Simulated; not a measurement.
# AlGaN₂: single-point calculation

System: AlGaN₂ (Cc, 8 atoms in the cell).
Method: DFT PBEsol, scalar-relativistic, plane waves, PAW, PAW set soft_1, no spin polarisation.

The structure derives from a Materials Project entry. Figures and captions count atoms from 1; the log counts them from 0 in places.

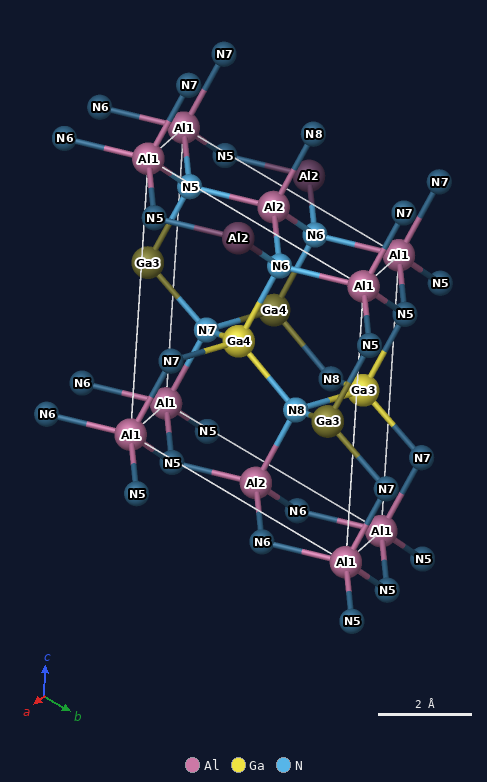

Figure 1. The structure as given in the input (ball-and-stick view of the cell of the calculation, seen slightly off an axis; neighbours outside the cell are drawn fainter; atoms are numbered from 1 in the order of the input). An atom can appear more than once, as a periodic image. Near neighbours in the periodic cell (some may lie outside the picture): Al has 4 N at 1.90 to 1.91 Å; Ga has 4 N at 1.92 to 1.96 Å; N has 3 Al at 1.90 to 1.91 Å and 1 Ga at 1.96 Å; N has 1 Al at 1.90 Å and 3 Ga at 1.92 to 1.94 Å.

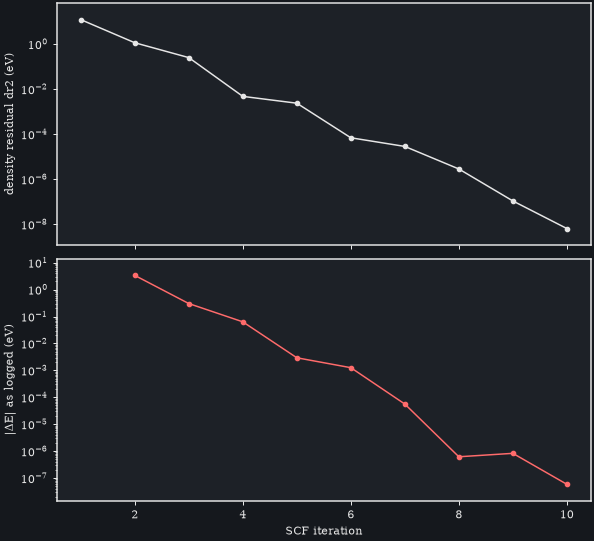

Figure 2. Convergence of the self-consistent field: density residual dr2 and size of the energy change against the SCF iteration. The residual falls at every step.

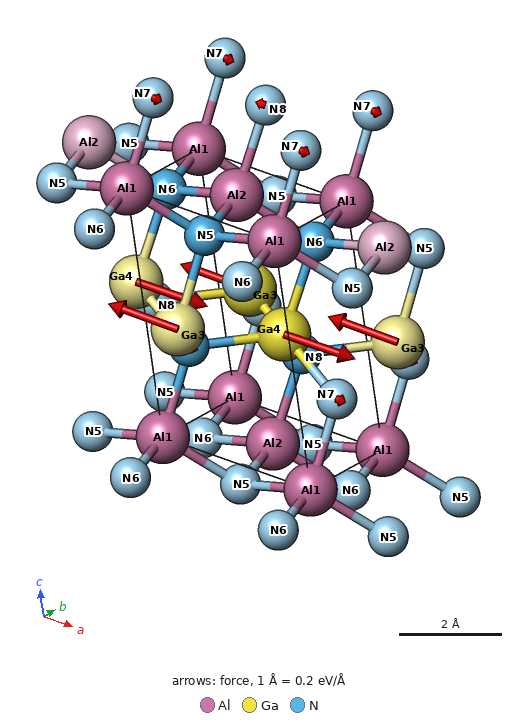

Figure 3. Forces on the atoms as red arrows (ball-and-stick view of the cell of the calculation, seen slightly off an axis; neighbours outside the cell are drawn fainter; atoms are numbered from 1 in the order of the input); the smallest are left out. The largest act on Ga3, Ga4 (0.30 eV/Å). The geometry is not a stationary point of this energy.

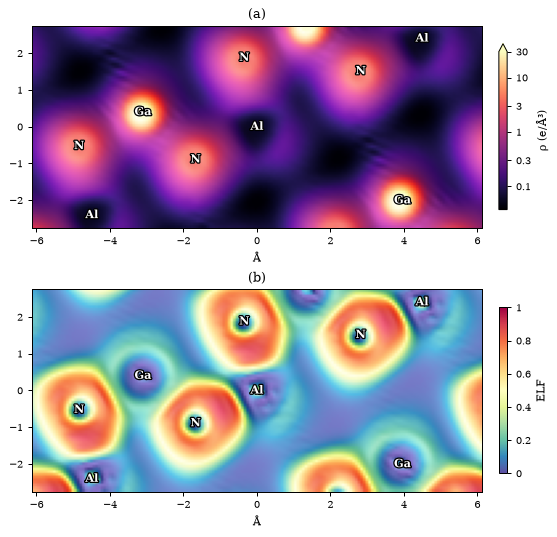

Figure 4. (a) valence pseudo-density; (b) ELF on the (010) plane of the conventional cell. The section cuts through Al, Ga and N sites. Al–N (1.91 Å): ρ at the midpoint is about 0.67 e/Å³; the ELF peaks at about 0.90 between the atoms, which marks a shared but strongly polarised pair. Ga–N (1.93 Å): the density is about 0.75 e/Å³ at the midpoint; the ELF is about 0.45 at the midpoint. Away from the nuclei the density in this plane falls to 0.04 e/Å³ at its lowest. In a PAW calculation such maps are meaningful between the atoms, not at the nuclei.

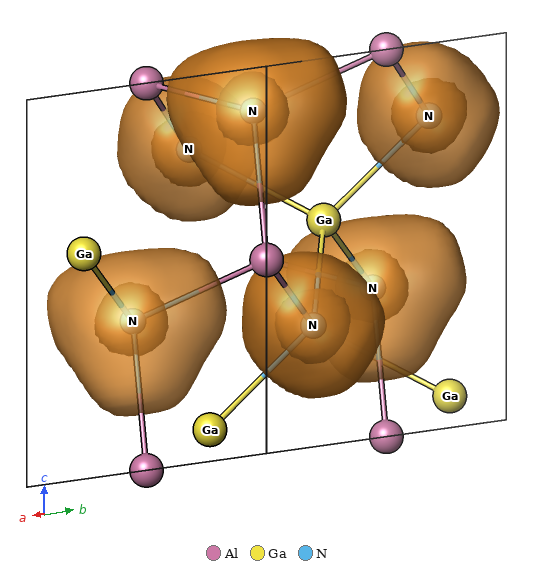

Figure 5. Isosurface of the ELF at 0.7 (orange), seen along [110]. Core shells and regions of very low density are left out. Sticks mark near contacts. The outline is the cell set on symmetry axes. Values along the shortest contacts: Al–N (1.90 Å): the ELF peaks at about 0.90 between the atoms, which marks a polar covalent bond. Ga–N (1.92 Å): the ELF is about 0.50 at the midpoint.

The input and output of the run follow.

Input file:
```yaml
crystal:
  lattice:
    - [-3.1466088234, 0.0, 0.0]
    - [0.0, 5.4500863537, 0.0]
    - [1.5733044117, -2.7250431768, -5.0963961536]
  atoms:
    - { symbol: Al, position: [-0.0002509537, 0.0002370234, 0.0004740468] }
    - { symbol: Al, position: [0.5007250005, 0.5002370234, 0.0004740468] }
    - { symbol: Ga, position: [0.2641079162, 0.9180624848, 0.5027916362] }
    - { symbol: Ga, position: [0.73868372, 0.4180624848, 0.5027916362] }
    - { symbol: "N", position: [0.4443262993, 0.1103960734, 0.8874588135] }
    - { symbol: "N", position: [0.9431325142, 0.6103960734, 0.8874588135] }
    - { symbol: "N", position: [0.1775122802, 0.1864377467, 0.3728754934] }
    - { symbol: "N", position: [0.6953632132, 0.6864377467, 0.3728754934] }
basis:
  ecutwfc: 520.0
kpoints:
  mp_grid: { grid: [8, 8, 8] }
hamiltonian:
  xc: pbesol
  pseudopotentials: { kind: paw, paw: { folder: soft_1 } }
scf:
  occupations: { method: gaussian, width: 0.05 }
output:
  forces: true
  stress: true
  eigenvalues: true
  write_density: true
  write_potential: true
  elf: true
  volumetric_format: npy
```

Run as:
```bash
dft run input.yaml --threads 2 --pin off --max-ram 4096MiB --backend cpu --events-out ev --progress --plain --runs-dir out
```

The program's output:
```
Warning: [file] the record states the generating functional pbe (its physics header spells it `PBE`), which answers neither for hamiltonian.xc's functional nor for the pbesol family's — results may be inconsistent (PPs are generated against a specific XC)
Warning: [file] the record states the generating functional pbe (its physics header spells it `PBE`), which answers neither for hamiltonian.xc's functional nor for the pbesol family's — results may be inconsistent (PPs are generated against a specific XC)
Warning: [file] the record states the generating functional pbe (its physics header spells it `PBE`), which answers neither for hamiltonian.xc's functional nor for the pbesol family's — results may be inconsistent (PPs are generated against a specific XC)
Engine: dft, aarch64-unknown-linux-gnu
Pseudopotentials: kind: paw
Pseudopotential: Al, paw, valence charge 3, recommended cutoff 420 eV (normal), [file]
Pseudopotential: Ga, paw, valence charge 13, recommended cutoff 420 eV (normal), [file]
Pseudopotential: N, paw, valence charge 5, recommended cutoff 420 eV (normal), [file]
Functional definition: PBEsol
  exchange = pbesol_x
  correlation = pbesol_c
Crystal: 8 atoms, lattice volume = 87.400 Å³
Basis set: ecut = 520 eV, 2337 PW (Γ), exchange–correlation on 48×90×90 points (8 copies of the dense FFT grid, shifted against one another)
Bands: 34, of which v1, the nominal top of the filled ones, is band 26 counted from 1 (25 counted from 0)
Symmetry: 2 space group operations
Space group: Cc (ITA 9), of the structure as read, at distance tolerance 4.4e-5 Å
k-points: 150 of 512 (time reversal used)
Non-local potential: Al, projectors of the file, l = 0: 2, l = 1: 2, l = 2: 1
Non-local potential: Ga, projectors of the file, l = 0: 2, l = 1: 2, l = 2: 3, l = 3: 1
Non-local potential: N, projectors of the file, l = 0: 2, l = 1: 2, l = 2: 1
PAW form: soft (Blöchl's): semilocal exchange-correlation on the pseudo side does not see the compensation charge
PAW frozen core: Al, regenerated for the run's functional, and the local potential with it (the file was generated under x = pbe(κ = 0.804, μ = 0.2195149727645171), c = pbe(β = 0.06672455060314922))
PAW frozen core: Ga, regenerated for the run's functional, and the local potential with it (the file was generated under x = pbe(κ = 0.804, μ = 0.2195149727645171), c = pbe(β = 0.06672455060314922))
PAW frozen core: N, regenerated for the run's functional, and the local potential with it (the file was generated under x = pbe(κ = 0.804, μ = 0.2195149727645171), c = pbe(β = 0.06672455060314922))
PAW one-centre angular grid: Al, 110 points (default); XC on 64 Gauss nodes
PAW one-centre angular grid: Ga, 590 points (default); XC on 64 Gauss nodes
PAW one-centre angular grid: N, 110 points (default); XC on 64 Gauss nodes
Initial density: superposition of atomic densities (chi_scale 0.1, normalization cell, long waves kept (reshape's long-wave potential 0.13 eV rms))
Initial wavefunctions: pseudopotential atomic-orbital guess
Functional: x = pbesol(κ = 0.804, μ = 0.12345679012345678), c = pbesol(β = 0.046)
SCF iter   1: F=—  HF=-10061.280053 eV  |F-HF|=—  |Δ(HF+E_count)|=         —  Δρ=1.19e-1  dr2=1.21e1  ethr=3.10e-3  ⟨swp⟩=6.2  Hψ=21398  notcnv=0  defer=8
preconditioner: auto → Resta (q_TF=auto, 2.502 Å⁻¹)  ε∞=4.0  [insulator: Δε(μ)=3.786 eV  Ē_g=16.416 eV  σ=0.050 eV  W_gap=1.00  n_scr=22 (ndim 8)  ℏωp=28.6 eV  f_vac=0.000  D(μ)=0.00/eV (n_scr^D=0)  ε∞_Penn≈4.0]
SCF iter   2: F=—  HF=-10057.926885 eV  |F-HF|=—  |Δ(HF+E_count)|=    3.35e0  Δρ=4.70e-2  dr2=1.14e0  ethr=3.10e-3  ⟨swp⟩=3.0  Hψ=11558  notcnv=0  defer=455
SCF iter   3: F=—  HF=-10057.625295 eV  |F-HF|=—  |Δ(HF+E_count)|=   3.02e-1  Δρ=1.98e-2  dr2=2.50e-1  ethr=2.19e-3  ⟨swp⟩=2.0  Hψ=5462  notcnv=0  defer=455
SCF iter   4: F=—  HF=-10057.561854 eV  |F-HF|=—  |Δ(HF+E_count)|=   6.34e-2  Δρ=2.55e-3  dr2=4.76e-3  ethr=4.80e-4  ⟨swp⟩=3.0  Hψ=9248  notcnv=0  defer=455
SCF iter   5: F=—  HF=-10057.564798 eV  |F-HF|=—  |Δ(HF+E_count)|=   2.94e-3  Δρ=2.32e-3  dr2=2.37e-3  ethr=9.16e-6  ⟨swp⟩=2.0  Hψ=9275  notcnv=0  defer=455
SCF iter   6: F=—  HF=-10057.563538 eV  |F-HF|=—  |Δ(HF+E_count)|=   1.26e-3  Δρ=3.21e-4  dr2=6.93e-5  ethr=4.57e-6  ⟨swp⟩=2.1  Hψ=8083  notcnv=0  defer=455
SCF iter   7: F=—  HF=-10057.563594 eV  |F-HF|=—  |Δ(HF+E_count)|=   5.63e-5  Δρ=1.81e-4  dr2=2.86e-5  ethr=1.33e-7  ⟨swp⟩=2.0  Hψ=8980  notcnv=0  defer=455
SCF iter   8: F=—  HF=-10057.563595 eV  |F-HF|=—  |Δ(HF+E_count)|=   6.23e-7  Δρ=6.36e-5  dr2=2.86e-6  ethr=5.50e-8  ⟨swp⟩=3.0  Hψ=8543  notcnv=0  defer=455
SCF iter   9: F=—  HF=-10057.563595 eV  |F-HF|=—  |Δ(HF+E_count)|=   8.35e-7  Δρ=1.18e-5  dr2=1.09e-7  ethr=5.50e-9  ⟨swp⟩=2.0  Hψ=6404  notcnv=0  defer=455
SCF iter  10: F=-10057.563596 eV  HF=-10057.563596 eV  |F-HF|=1.66e-9  |Δ(HF+E_count)|=   5.93e-8  Δρ=3.09e-6  dr2=6.51e-9  ethr=1.92e-10  ⟨swp⟩=14.1  Hψ=32797  notcnv=0
SCF 1 converged in 10 iterations: F = -10057.563596 eV  dr2 = 6.51e-9
  greatest PAW one-centre occupation: 0.995 electrons in one spin orbital (limit 2), on the Ga atom at site 3 (counted from 0), in its partial waves of l = 2
SCF converged after 10 iterations
Free energy (F): -10057.563596 eV
Harris-Foulkes:  -10057.563596 eV  (|F-HF|=1.66e-9)
Internal energy: -10057.563596 eV  (E = F + TS)
E sigma→0 (E₀):  -10057.563596 eV
Fermi energy:    9.813382 eV
--- Per-component energies (eV) ---
  E_band       = -2.386655
  E_kinetic    = 792.355529
  E_local      = -4022.242946  (includes V_loc(G=0)·N_el)
  E_nonlocal   = -17.057463
  E_hartree    = 2320.140523
  E_xc         = -438.505504
  E_vxc        = -474.215343  (∫ρ·V_xc dr)
  E_paw        = -5321.781102  (= ΣΔE_a)
  E_vpaw       = -921.509550  (= ΣTr[D̂ρ^β])
  E_aug_tail   = -0.000100  (compensation charges beyond the density's cutoff)
  E_ewald      = -3372.349165
  E_core_change = 1.876632  (= ΣΔE_core)
  E_smearing   = -0.000000  (= −TS)
  E_closure    = -0.000000  (closes the sum)
  Σ components = -10057.563596   (vs F -10057.563596, Δ=0.00e0)
--- Forces (eV/Å), atoms counted from 1 ---
  atom   1  Al    -0.00436968    -0.00106308     0.00080677
  atom   2  Al     0.00436968    -0.00106308     0.00080677
  atom   3  Ga     0.30287963     0.01266352     0.00002179
  atom   4  Ga    -0.30287963     0.01266352     0.00002179
  atom   5  N      0.00271289     0.00091757     0.00024886
  atom   6  N     -0.00271289     0.00091757     0.00024886
  atom   7  N     -0.04314487    -0.01251803    -0.00108494
  atom   8  N      0.04314487    -0.01251803    -0.00108494
  max |Σ_I F_I| component: 1.50e-5 eV/Å
--- Stress (GPa, compression-positive) ---
       -0.044517       0.000000       0.000000
        0.000000      -0.014288      -0.027175
        0.000000      -0.027221       0.004918
  P = ⅓ Tr σ = -0.0180 GPa (-0.180 kbar)
--- Band table (eV; the first three rows and the last of 150) ---
  k-point 0: bands = ["-7.2405", "-6.1713", "-5.9555", "-5.3369", "-4.7750", "-4.7739", "-4.6747", "-4.6262", "-4.5011", "-4.5011", "-4.4463", "-3.9652", "-3.6915", "-3.1651", "1.7591", "1.7926", "2.6594", "6.4506", "6.5515", "6.7665", "6.9711", "7.2965", "7.2979", "8.2975", "8.4009", "8.4073", "11.2195", "12.8343", "13.3776", "13.8534", "16.1231", "17.3324", "18.0210", "18.5521"]
  k-point 1: bands = ["-7.1908", "-6.1753", "-5.9773", "-5.3593", "-4.7750", "-4.7739", "-4.6734", "-4.6259", "-4.5013", "-4.5013", "-4.4462", "-3.9475", "-3.8111", "-3.1583", "1.8253", "2.0052", "2.7981", "6.0505", "6.3523", "6.9873", "7.0516", "7.3209", "7.3219", "7.8948", "8.3746", "8.3812", "11.5603", "12.6985", "13.6790", "13.8913", "16.0795", "17.5225", "17.9188", "18.4983"]
  k-point 2: bands = ["-7.0518", "-6.1855", "-6.0478", "-5.4093", "-4.7751", "-4.7740", "-4.6700", "-4.6252", "-4.5018", "-4.5018", "-4.4463", "-4.0800", "-3.9100", "-3.1415", "1.9500", "2.6570", "3.1436", "5.3773", "6.1306", "6.8769", "7.0077", "7.2640", "7.3847", "7.3856", "8.3055", "8.3127", "12.2524", "12.8493", "13.8982", "13.9747", "16.0795", "17.4886", "17.6658", "18.7846"]
  k-point 149: bands = ["-6.1873", "-6.1873", "-5.4094", "-5.4094", "-4.6701", "-4.6701", "-4.6251", "-4.6251", "-4.4448", "-4.4448", "-3.9104", "-3.9104", "-3.1393", "-3.1393", "1.9467", "1.9467", "3.1429", "3.1429", "5.3778", "5.3778", "6.1303", "6.1303", "6.8773", "6.8773", "7.2634", "7.2634", "12.8457", "12.8457", "13.9012", "13.9012", "16.0818", "16.0818", "17.4897", "17.4897"]
```

Summary:

| quantity | value |
| --- | --- |
| outcome | converged |
| space group (tolerance 0.01 Å) | Cc (9) |
| electrons treated | 52 |
| free energy | −10057.5636 eV |
| Fermi energy | 9.813 eV |
| gap on the k-point mesh | 2.81 eV |
| pressure | −0.02 GPa |
| largest force (length of the vector) | 0.303 eV/Å |
| hardware | 2 threads of Arm Neoverse N1, 98 GiB of memory available, shared host |
| wall time | 70 s (CPU time 2.3 min) |
| peak memory | 0.67 GiB |

Remarks:

The program warns: the PAW datasets were made with another functional.
